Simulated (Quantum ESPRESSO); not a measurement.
# How the atoms sit in AgI

AgI, cubic, space group F4̄3m (No. 216), a = 6.458 Å. Cell and atoms were relaxed with PBEsol in Quantum ESPRESSO.

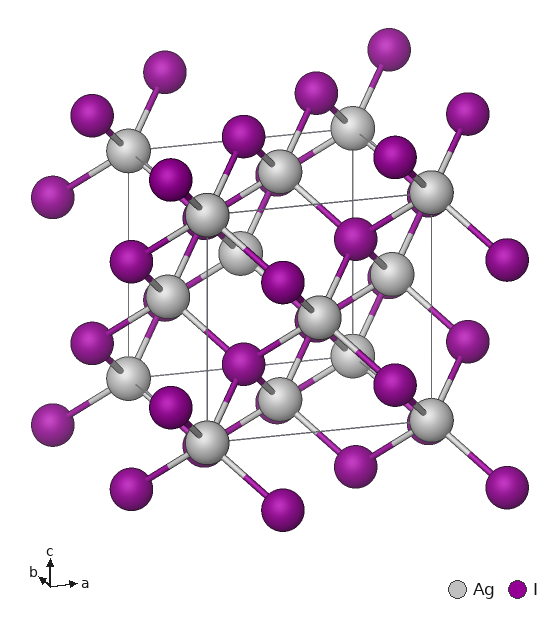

Thin lines mark the conventional cell. Atoms beyond the cell are drawn where they complete the neighbours of those inside.

## Exercises

1. By how many I atoms is Ag surrounded, and in which shape?
2. And seen from I: to which atoms is it bound?
3. Which formula do these two numbers give?

## Answers

1. Four I, at the corners of a regular tetrahedron, 2.80 Å away.
2. To four Ag.
3. Each Ag has 4 bonds to I and each I has 4 to Ag, so there is 4/4 = 1 I for each Ag: AgI.

The structure is taken as given: this run doesn't tell whether it is the form that the compound takes at room conditions.

Cost of the run (Quantum ESPRESSO's pw.x, cell relaxation, PBEsol, AgI, 2 atoms, k-mesh 6×6×6, cutoff 1115.7 eV): 45 s of wall time on 4 MPI ranks of Arm Neoverse V2, shared host.

[This study's Quantum ESPRESSO runs used version 7.5.]
